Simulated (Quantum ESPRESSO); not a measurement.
## Near-edge structure at the Ag K edge of ScAg (Pm-3m)

Aim: the near-edge shape at the Ag K edge of ScAg (Pm-3m), and what the core hole does to it.

Method: X-ray absorption near-edge structure, plane-wave PAW PBEsol, one-electron final states by a Lanczos continued fraction, in Quantum ESPRESSO 7.5.

## Step 1: The starting structure

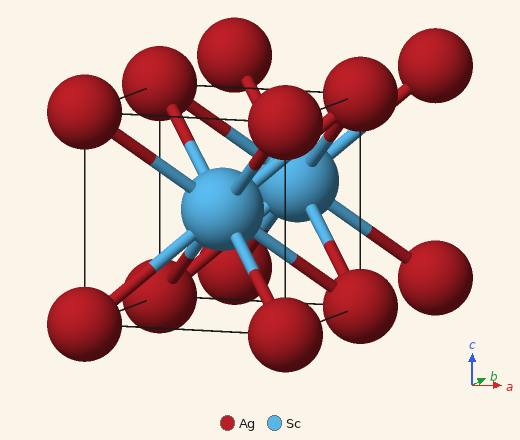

The cell as given, slightly off an axis (silver red, scandium blue). 1×2×1 cells are drawn. Some periodic images of atoms are drawn too.

As a file:

```cif
data_structure
_symmetry_space_group_name_H-M 'P 1'
_symmetry_Int_Tables_number 1
_cell_length_a 3.4120
_cell_length_b 3.4120
_cell_length_c 3.4120
_cell_angle_alpha 90.000
_cell_angle_beta 90.000
_cell_angle_gamma 90.000
_cell_volume 39.72
loop_
_atom_site_label
_atom_site_type_symbol
_atom_site_fract_x
_atom_site_fract_y
_atom_site_fract_z
_atom_site_occupancy
Ag1 Ag 0.00000 0.00000 0.00000 1
Sc2 Sc 0.50000 0.50000 0.50000 1
```

## Step 2: The field without a hole

A plain self-consistent run shows whether there is a gap, which decides the set-up of the core-hole run.

The PAW data sets are made with ld1.x, with reconstruction data.

The input, scf.in:

```
&control
   calculation='scf', prefix='x', pseudo_dir='../pp', outdir='tmp', tprnfor=.true.
/
&system
   ibrav=0, nat=2, ntyp=2, nbnd=15
   ecutwfc=50, ecutrho=450
   occupations='smearing', smearing='mv', degauss=0.015
/
&electrons
   conv_thr=2.0e-08, electron_maxstep=120
   mixing_beta=0.5
/
ATOMIC_SPECIES
Ag3 1.0 Ag.pbesol-n-kjpaw.UPF
Sc 1.0 Sc.pbesol-spn-kjpaw.UPF
CELL_PARAMETERS angstrom
  3.41200000 0.00000000 0.00000000
  0.00000000 3.41200000 0.00000000
  0.00000000 0.00000000 3.41200000
ATOMIC_POSITIONS crystal
Ag3  0.00000000 0.00000000 0.00000000
Sc   0.50000000 0.50000000 0.50000000
K_POINTS automatic
8 8 8 0 0 0
```

Run with:

```
$ OMP_NUM_THREADS=1 mpirun --oversubscribe --bind-to none -np 4 pw.x -nk 4 -in scf.in > scf.out
```

What it wrote:

```text
     [... banner and references ...]
using ibrav=0 with symmetry is DISCOURAGED, use correct ibrav instead

     G-vector sticks info
     --------------------

     Using Slab Decomposition

     bravais-lattice index     =            0
     lattice parameter (alat)  =       6.4477  a.u.
     unit-cell volume          =     268.0548 (a.u.)^3
     number of atoms/cell      =            2
     number of atomic types    =            2
     number of electrons       =        22.00
     number of Kohn-Sham states=           15
     kinetic-energy cutoff     =      50.0000  Ry
     charge density cutoff     =     450.0000  Ry
     scf convergence threshold =      2.0E-08
     mixing beta               =       0.5000
     number of iterations used =            8  plain     mixing
     Exchange-correlation= SLA  PW   PSX  PSC
                           (   1   4  10   8   0   0   0)

     celldm(1)=   6.447746  celldm(2)=   0.000000  celldm(3)=   0.000000
     celldm(4)=   0.000000  celldm(5)=   0.000000  celldm(6)=   0.000000

     crystal axes: (cart. coord. in units of alat)
               a(1) = (   1.000000   0.000000   0.000000 )
               a(2) = (   0.000000   1.000000   0.000000 )
               a(3) = (   0.000000   0.000000   1.000000 )

     reciprocal axes: (cart. coord. in units 2 pi/alat)
               b(1) = (  1.000000  0.000000  0.000000 )
               b(2) = (  0.000000  1.000000  0.000000 )
               b(3) = (  0.000000  0.000000  1.000000 )

     PseudoPot. #1 for Ag:     Pseudo is Projector augmented-wave + core cor, Zval = 11.0

     PseudoPot. #2 for Sc:     Pseudo is Projector augmented-wave + core cor, Zval = 11.0

     atomic species   valence    mass     pseudopotential
     Ag3              11.00     1.00000     Ag( 1.00)
     Sc               11.00     1.00000     Sc( 1.00)

     48 Sym. Ops., with inversion, found

   Cartesian axes

     site n.     atom                  positions (alat units)
         1        Ag3    tau(   1) = (   0.0000000   0.0000000   0.0000000  )
         2        Sc     tau(   2) = (   0.5000000   0.5000000   0.5000000  )

     number of k points=    35  Marzari-Vanderbilt smearing, width (Ry)=  0.0150
                       cart. coord. in units 2pi/alat
        k(    1) = (   0.0000000   0.0000000   0.0000000), wk =   0.0039062
        k(    2) = (   0.0000000   0.0000000   0.1250000), wk =   0.0234375
        k(    3) = (   0.0000000   0.0000000   0.2500000), wk =   0.0234375
        k(    4) = (   0.0000000   0.0000000   0.3750000), wk =   0.0234375
        k(    5) = (   0.0000000   0.0000000  -0.5000000), wk =   0.0117188
[...]
k(   33) = (   0.3750000   0.3750000  -0.5000000), wk =   0.0468750
        k(   34) = (   0.3750000  -0.5000000  -0.5000000), wk =   0.0234375
        k(   35) = (  -0.5000000  -0.5000000  -0.5000000), wk =   0.0039062

     Dense  grid:    43147 G-vectors     FFT dimensions: (  45,  45,  45)

     Smooth grid:    12893 G-vectors     FFT dimensions: (  30,  30,  30)

     Initial potential from superposition of free atoms

     starting charge      21.9972, renormalised to      22.0000
     Starting wfcs are   19 randomized atomic wfcs
     Checking if some PAW data can be deallocated...

     per-process dynamical memory:    61.8 Mb

     Self-consistent Calculation

     iteration #  1     ecut=    50.00 Ry     beta= 0.50
     Davidson diagonalization with overlap
     ethr =  1.00E-02,  avg # of iterations =  2.0

     Threshold (ethr) on eigenvalues was too large:
     Diagonalizing with lowered threshold

     Davidson diagonalization with overlap
     ethr =  1.10E-04,  avg # of iterations =  7.3

     total energy              =    -505.39350582 Ry
     estimated scf accuracy    <       0.05863292 Ry

     iteration #  2     ecut=    50.00 Ry     beta= 0.50
     Davidson diagonalization with overlap
[...]
total energy              =    -505.40805846 Ry
     estimated scf accuracy    <       0.00000008 Ry

     iteration #  9     ecut=    50.00 Ry     beta= 0.50
     Davidson diagonalization with overlap
     ethr =  3.82E-10,  avg # of iterations =  5.9

     total energy              =    -505.40805853 Ry
     estimated scf accuracy    <       0.00000003 Ry

     iteration # 10     ecut=    50.00 Ry     beta= 0.50
     Davidson diagonalization with overlap
     ethr =  1.14E-10,  avg # of iterations =  5.5

     End of self-consistent calculation

          k = 0.0000 0.0000 0.0000 (  1575 PWs)   bands (ev):

   -38.2902 -16.9173 -16.9173 -16.9173   4.7269   5.9038   5.9038   6.9201
     6.9201   6.9201  12.1437  12.1437  14.2807  14.2807  14.2807

          k = 0.0000 0.0000 0.1250 (  1599 PWs)   bands (ev):

   -38.2885 -16.9393 -16.9158 -16.9158   4.9625   5.9482   6.0052   6.8866
     6.8866   6.9373  12.0818  12.1212  13.9397  13.9397  14.2481

          k = 0.0000 0.0000 0.2500 (  1611 PWs)   bands (ev):

   -38.2842 -16.9918 -16.9123 -16.9123   5.5742   6.0610   6.3402   6.8077
     6.8077   6.9787  11.7395  11.9264  13.3360  13.3360  14.1687

          k = 0.0000 0.0000 0.3750 (  1606 PWs)   bands (ev):

   -38.2799 -17.0436 -16.9086 -16.9086   6.0748   6.1806   6.7317   6.7317
     7.0216   7.2181  10.4795  11.7618  12.8821  12.8821  14.0886

          k = 0.0000 0.0000-0.5000 (  1622 PWs)   bands (ev):

   -38.2781 -17.0652 -16.9071 -16.9071   6.2111   6.2323   6.7003   6.7003
     7.0397   8.3601   9.1434  11.6908  12.7196  12.7196  14.0551

          k = 0.0000 0.1250 0.1250 (  1619 PWs)   bands (ev):

[...]
k = 0.0000 0.1250-0.5000 (  1596 PWs)   bands (ev):

[...]
k = 0.0000 0.2500-0.5000 (  1594 PWs)   bands (ev):

[...]
k = 0.0000 0.3750-0.5000 (  1604 PWs)   bands (ev):

[...]
k = 0.0000-0.5000-0.5000 (  1628 PWs)   bands (ev):

[...]
k = 0.1250 0.1250-0.5000 (  1596 PWs)   bands (ev):

[...]
k = 0.1250 0.2500-0.5000 (  1604 PWs)   bands (ev):

[...]
k = 0.1250 0.3750-0.5000 (  1598 PWs)   bands (ev):

[...]
k = 0.1250-0.5000-0.5000 (  1600 PWs)   bands (ev):

[...]
k = 0.2500 0.2500 0.3750 (  1594 PWs)   bands (ev):

[...]
k = 0.2500 0.2500-0.5000 (  1582 PWs)   bands (ev):

[...]
k = 0.2500 0.3750 0.3750 (  1610 PWs)   bands (ev):

[...]
k = 0.2500 0.3750-0.5000 (  1600 PWs)   bands (ev):

[...]
k = 0.2500-0.5000-0.5000 (  1596 PWs)   bands (ev):

[...]
k = 0.3750 0.3750 0.3750 (  1592 PWs)   bands (ev):

[...]
k = 0.3750 0.3750-0.5000 (  1602 PWs)   bands (ev):

   -38.2588 -17.0342 -17.0124 -17.0122   6.1425   6.2541   6.2910   7.1664
     7.3336   9.8604  10.5377  10.8670  14.0831  14.4242  16.0295

          k = 0.3750-0.5000-0.5000 (  1604 PWs)   bands (ev):

   -38.2571 -17.0322 -17.0322 -17.0104   6.1459   6.2462   6.2462   7.2382
     7.4711  10.2218  10.4880  10.4880  14.2705  14.7912  15.7731

          k =-0.5000-0.5000-0.5000 (  1568 PWs)   bands (ev):

   -38.2554 -17.0302 -17.0302 -17.0302   6.2057   6.2057   6.2057   7.4745
     7.4745  10.3625  10.3625  10.3625  14.8000  14.8000  15.2318

     the Fermi energy is    11.6506 ev

!    total energy              =    -505.40805854 Ry
     total all-electron energy =    -12153.942132 Ry
     estimated scf accuracy    <          5.9E-10 Ry
     smearing contrib. (-TS)   =      -0.00006730 Ry
     internal energy E=F+TS    =    -505.40799124 Ry

     The total energy is F=E-TS. E is the sum of the following terms:
     one-electron contribution =     -32.95235236 Ry
     hartree contribution      =      34.49769163 Ry
     xc contribution           =     -39.38663926 Ry
     ewald contribution        =    -136.58952415 Ry
     one-center paw contrib.   =    -330.97716710 Ry

     convergence has been achieved in  10 iterations

     Forces acting on atoms (cartesian axes, Ry/au):

     atom    1 type  1   force =     0.00000000    0.00000000    0.00000000
     atom    2 type  2   force =     0.00000000    0.00000000    0.00000000

     Total force =     0.000000     Total SCF correction =     0.000000

     XML data file, charge density, pseudopotentials, collected wavefunctions

=------------------------------------------------------------------------------=
   JOB DONE.
=------------------------------------------------------------------------------=
```

Wall time 9.2 s (4 MPI ranks of Intel Xeon 6975P-C (Granite Rapids), shared host); peak memory 0.1 GiB; 36 s of CPU time.

Absorbing atoms carry a label of their own (element plus a letter or digit), as the spectrum program needs them as separate species.

The mesh shows no gap, so the system is treated as a metal and the core electron is put at the Fermi level (neutral cell).

## Step 3: Spectrum without a core hole, Ag atom 1

Without a hole the spectrum is the empty density of states of the right symmetry on the absorber, weighted by matrix elements. It needs only the small cell and serves as the baseline.

The absorber has 8 Sc at 2.95 Å and 6 Ag at 3.41 Å (cube and octahedron, as in bcc, site symmetry m-3m).

The input, xspectra.in:

```
&input_xspectra
   calculation='xanes_dipole', edge='K'
   prefix='x', outdir='tmp', xiabs=1, xe0=11.6506
   xonly_plot=.false., x_save_file='xanes.sav'
   xniter=3000, xcheck_conv=20, xerror=0.005
   xcoordcrys=.false., xepsilon(1)=1, xepsilon(2)=0, xepsilon(3)=0
/
&plot
   xnepoint=501, xemin=-10, xemax=70, terminator=.true., cut_occ_states=.true.
   xgamma=0.4
/
&pseudos
   filecore='../Ag.wfc'
/
&cut_occ
   cut_desmooth=0.1, cut_stepl=0.05, cut_stepu=0.05, cut_ierror=1e-5
/
7 7 7 0 0 0
```

Run with:

```
$ OMP_NUM_THREADS=1 mpirun --oversubscribe --bind-to none -np 4 xspectra.x -nk 4 -in xspectra.in > xspectra.out
```

What it wrote:

```text
     [... banner and references ...]
Reading input_file

     calculation: xanes_dipole

     xepsilon  [cartesian coordinates]:   1.000000   0.000000   0.000000

     xonly_plot: FALSE
        => complete calculation: Lanczos + spectrum plot

     filecore (core-wavefunction file): ../Ag.wfc

     main plot parameters:
        cut_occ_states: TRUE
        gamma_mode:  constant
        -> using xgamma [eV]:  0.40
        xemin [eV]: -10.00
        xemax [eV]:  70.00
        xnepoint:  501
        xe0 [eV]:  11.650600 (energy zero read in input file)

[...]
x_save_file name:
     ->  xanes.sav
     x_save_file version:  2

     ... End STEP 1 ...

     ... Begin STEP 2 ...

     The spectrum is calculated using the following parameters:
        xe0 [eV]:   11.6506
        the occupied states are elimintate from the spectrum
        xemin [eV]: -10.00
        xemax [eV]:  70.00
        xnepoint:  501
        constant broadening parameter [eV]:    0.400
        Core level energy [eV]: -0.2551E+05
         (from electron binding energy of neutral atoms in X-ray data booklet)

     Cross-section successfully written in xanes.dat

     ... End STEP 2 ...

                                END JOB XSpectra
```

Elapsed: 18 s, on 4 MPI ranks; peak memory 0.09 GiB.

The core hole lives too briefly for so narrow a line (tabulated full width 6.8 eV). The run keeps xgamma small, and the tables are broadened afterwards: Lorentzian half width 3.38 eV (not a setting of the program: the run's 0.4 eV curve was folded afterwards with a further Lorentzian).

The Ag K spectrum, Ag atom 1, no core hole (energy from the energy zero of the input (xe0, at the border of filled and empty states); intensity scaled to a mean of 1 over the first 20 eV; folded afterwards to Lorentzian half width 3.38 eV; the points at xe0, where the cut of filled states can leave a spike, are interpolated):

```
E (eV)  intensity
  -2.0       0.29
  -0.5       0.39
   1.0       0.49
   2.5       0.57
   4.0       0.67
   5.5       0.80
   7.0       0.96
   8.5       1.11
  10.0       1.20
  11.5       1.24
  13.0       1.24
  14.5       1.21
  16.0       1.17
  17.5       1.18
  19.0       1.22
  20.5       1.26
  22.0       1.31
  23.5       1.36
  25.0       1.42
  26.5       1.48
  28.0       1.53
  29.5       1.54
  31.0       1.52
```

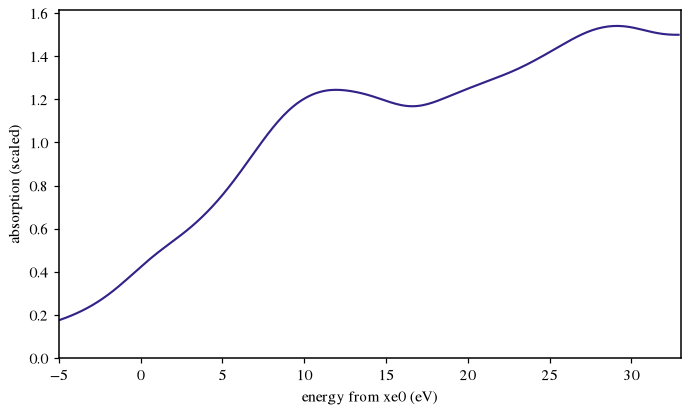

The Ag K edge, Ag atom 1, no core hole: main maxima at 11.9 and 29.0 eV.

Main maxima below 30 eV (height): 11.9 eV (1.24) and 29.0 eV (1.54). A K edge sees empty p states on the absorber.

## Step 4: Supercell without a hole, the energy reference

The photon energy needs a difference of total energies, so the cell and mesh of the coming hole run are first run without a hole.

The input, scf.in:

```
&control
   calculation='scf', prefix='x', pseudo_dir='../pp', outdir='tmp', tprnfor=.true.
/
&system
   ibrav=0, nat=8, ntyp=2, nbnd=54
   ecutwfc=50, ecutrho=450
   occupations='smearing', smearing='mv', degauss=0.015
/
&electrons
   conv_thr=8.0e-08, electron_maxstep=120
   mixing_beta=0.5
/
ATOMIC_SPECIES
Ag 1.0 Ag.pbesol-n-kjpaw.UPF
Sc 1.0 Sc.pbesol-spn-kjpaw.UPF
CELL_PARAMETERS angstrom
  3.41200000 3.41200000 3.41200000
  -3.41200000 3.41200000 -3.41200000
  -3.41200000 -3.41200000 3.41200000
ATOMIC_POSITIONS crystal
Ag   0.00000000 0.00000000 0.00000000
Ag   0.00000000 0.50000000 0.50000000
Ag   0.50000000 0.00000000 0.50000000
Ag   0.50000000 0.50000000 0.00000000
Sc   0.50000000 0.00000000 0.00000000
Sc   0.50000000 0.50000000 0.50000000
Sc   0.00000000 0.00000000 0.50000000
Sc   0.00000000 0.50000000 0.00000000
K_POINTS automatic
5 5 5 0 0 0
```

Run with:

```
$ OMP_NUM_THREADS=1 mpirun --oversubscribe --bind-to none -np 4 pw.x -nk 4 -in scf.in > scf.out
```

What it wrote:

```text
     [... banner and references ...]
[banner, memory and clock lines left out]
Found identity + (  0.0000 -0.5000 -0.5000) symmetry
     This is a supercell, fractional translations are disabled
     using ibrav=0 with symmetry is DISCOURAGED, use correct ibrav instead

     G-vector sticks info

     bravais-lattice index     =            0
     lattice parameter (alat)  =      11.1678  a.u.
     unit-cell volume          =    1072.2194 (a.u.)^3
[...]
atom    1 type  1   force =     0.00000000   -0.00000000   -0.00000000
     atom    2 type  1   force =    -0.00000000    0.00000000    0.00000000
     atom    3 type  1   force =    -0.00000000    0.00000000    0.00000000
[...]
atom    7 type  2   force =    -0.00000000    0.00000000   -0.00000000
     atom    8 type  2   force =    -0.00000000    0.00000000    0.00000000

     Total force =     0.000000     Total SCF correction =     0.000000

     XML data file, charge density, pseudopotentials, collected wavefunctions
[key lines of the parts left out:]
!    total energy              =   -2021.62707138 Ry
the Fermi energy is    11.6163 ev
convergence has been achieved in  13 iterations
```

Run time: 53 s. Hardware: 4 MPI ranks; peak memory 0.29 GiB.

Reference energy: -661451.157 eV with the cores included.

## Step 5: The atom with a core hole

The final state has one core electron fewer, so a PAW data set is made for an atom with that hole.

The input, Ag.pbesol-n-kjpaw-1sch.ld1.in:

```
&input
   title='Ag', zed=47., rel=1, iswitch=3, dft='PBESOL',
   config='1s1 2s2 2p6 3s2 3p6 3d10 4s2 4p6 5s2 5p0 4d10'
/
&inputp
   file_pseudopw='Ag.pbesol-n-kjpaw-1sch.UPF', author='',
   lpaw=.true.,
   pseudotype=3,
   lloc=-1,
   rcloc=2.4,
   which_augfun='PSQ',
   rmatch_augfun_nc=.true.,
   nlcc=.true.,
   new_core_ps=.true.,
   rcore=1.8,
   tm=.true.,
   zval=12,
   lgipaw_reconstruction=.true., use_paw_as_gipaw=.true.
/
6
5S  1  0  2.00  0.00  1.60  2.20  0.0
5S  1  0  0.00  6.50  1.60  2.20  0.0
5P  2  1  0.00  0.00  1.60  2.20  0.0
5P  2  1  0.00  6.00  1.60  2.20  0.0
4D  3  2  10.00  0.00  1.60  1.70  0.0
4D  3  2  0.00  0.03  1.60  1.70  0.0
```

Run with:

```
$ ld1.x < Ag.pbesol-n-kjpaw-1sch.ld1.in > Ag.pbesol-n-kjpaw-1sch.ld1.out
```

What it wrote:

```text
     [... banner and references ...]
PAW data will be used for GIPAW calculation
     --------------------------- All-electron run ----------------------------

     Ag
     scalar relativistic calculation

     atomic number is 47.00
     dft =PBESOL   lsd =0 sic =0 latt =0  beta=0.20 tr2=1.0E-14
     Exchange-correlation= PBESOL
                           (   1   4  10   8   0   0   0)
     mesh =1237 r(mesh) =  99.46963 a.u. xmin = -7.00 dx = 0.01250
     1 Ry =  13.60569312 eV, c = 137.03599908

     n l     nl                  e(Ry)          e(Ha)          e(eV)
     1 0     1S 1( 1.00)     -1905.4042      -952.7021    -25924.3450
     2 0     2S 1( 2.00)      -285.4259      -142.7130     -3883.4176
     2 1     2P 1( 6.00)      -259.1143      -129.5571     -3525.4293
[...]
3 2     3D 1(10.00)       -29.0173       -14.5086      -394.8001
[...]
4 2     4D 1(10.00)        -0.8747        -0.4374       -11.9013

     final scf error:  5.8E-15 reached in  34 iterations

     Etot =   -8745.106329 Ry,   -4372.553164 Ha, -118983.233039 eV

     Ekin =    9028.181018 Ry,    4514.090509 Ha,  122834.660392 eV
     Encl =  -21591.519596 Ry,  -10795.759798 Ha, -293767.589686 eV
     Eh   =    4081.968153 Ry,    2040.984076 Ha,   55538.006021 eV
     Exc  =    -263.735903 Ry,    -131.867952 Ha,   -3588.309767 eV

     normalization and overlap integrals

     s(1S/1S) =  1.000000  <r> =   0.0309  <r2> =    0.0013  r(max) =   0.0200
     s(1S/2S) = -0.011782
     s(1S/3S) = -0.004892
     s(1S/4S) = -0.002133
[...]
s(2S/2S) =  1.000000  <r> =   0.1329  <r2> =    0.0208  r(max) =   0.1122
[...]
s(2P/2P) =  1.000000  <r> =   0.1152  <r2> =    0.0162  r(max) =   0.0896
[...]
Encl =  -21591.519596 Ry,  -10795.759798 Ha, -293767.589686 eV
     Eh   =    4081.968153 Ry,    2040.984076 Ha,   55538.006021 eV
     Exc  =    -263.735903 Ry,    -131.867952 Ha,   -3588.309767 eV

     normalization and overlap integrals

[...]
s(3S/5S) = -0.000224
[...]
s(3P/5P) = -0.000121
     s(3D/3D) =  1.000000  <r> =   0.3345  <r2> =    0.1331  r(max) =   0.2658
     s(3D/4D) = -0.000429
     s(4S/4S) =  1.000000  <r> =   0.8852  <r2> =    0.8883  r(max) =   0.7984
     s(4S/5S) = -0.000135
     s(4P/4P) =  1.000000  <r> =   0.9614  <r2> =    1.0597  r(max) =   0.8499
     s(4P/5P) = -0.000072
     s(5S/5S) =  1.000000  <r> =   2.9074  <r2> =    9.7960  r(max) =   2.3393
     s(5P/5P) =  1.000000  <r> =   4.4904  <r2> =   24.4494  r(max) =   3.2784
     s(4D/4D) =  1.000000  <r> =   1.2875  <r2> =    2.0263  r(max) =   0.9752

     ------------------------ End of All-electron run ------------------------

     ---------------------- Testing the pseudopotential ----------------------

     Ag
     scalar relativistic calculation

     atomic number is 47.00   valence charge is 12.00
     dft = SLA  PW   PSX  PSC   lsd =0 sic =0 latt =0  beta=0.20 tr2=1.0E-14
     mesh =1237 r(mesh) =  99.46963 xmin = -7.00 dx = 0.01250

     n l     nl             e AE (Ry)        e PS (Ry)    De AE-PS (Ry)
     1 0     5S   1( 2.00)       -0.41258       -0.41259        0.00000
     2 1     5P   1( 0.00)       -0.08642       -0.08642       -0.00000
     3 2     4D   1(10.00)       -0.87473       -0.87473        0.00000

     eps = 2.7E-15  iter =  3

     Etot =   -8745.106329 Ry,   -4372.553164 Ha, -118983.233039 eV
     Etotps =  -337.098126 Ry,    -168.549063 Ha,   -4586.453652 eV

     Ekin =     188.327812 Ry,      94.163906 Ha,    2562.330417 eV
     Encl =    -349.460012 Ry,    -174.730006 Ha,   -4754.645684 eV
     Ehrt =      87.769975 Ry,      43.884987 Ha,    1194.171344 eV
     Ecxc =    -263.735901 Ry,    -131.867950 Ha,   -3588.309730 eV
     (Ecc =      -5.713616 Ry,      -2.856808 Ha,     -77.737705 eV)

     ---------------------- End of pseudopotential test ----------------------
```

Elapsed: 0.95 s, on 1 MPI rank; peak memory 0.13 GiB.

Removing the core electron and adding it to the valence shell costs the free atom 25602.8 eV.

(Part 1 of 4 ends here.)

[Banner, clock and machine lines of the logs are left out without a mark of their own.]

[Logs are printed without paths, hosts, clocks, repeated set-up lines and the standing remarks that a program may print on its own settings, such as how far it seeks lower states.]

[Hosts, paths, dates, database ids (printed as entryN), source tags and the programs' standing remarks are cut or masked in the printed files.]

[Lists of maxima count a maximum above −3 eV only where it reaches 4 % of the highest in the window and stands out from its surroundings by 2 % of it (1.5 % where it reaches 55 %); shoulders and weaker maxima are passed over, and of the rest the first, up to two pre-edge ones and the few strongest are named.]
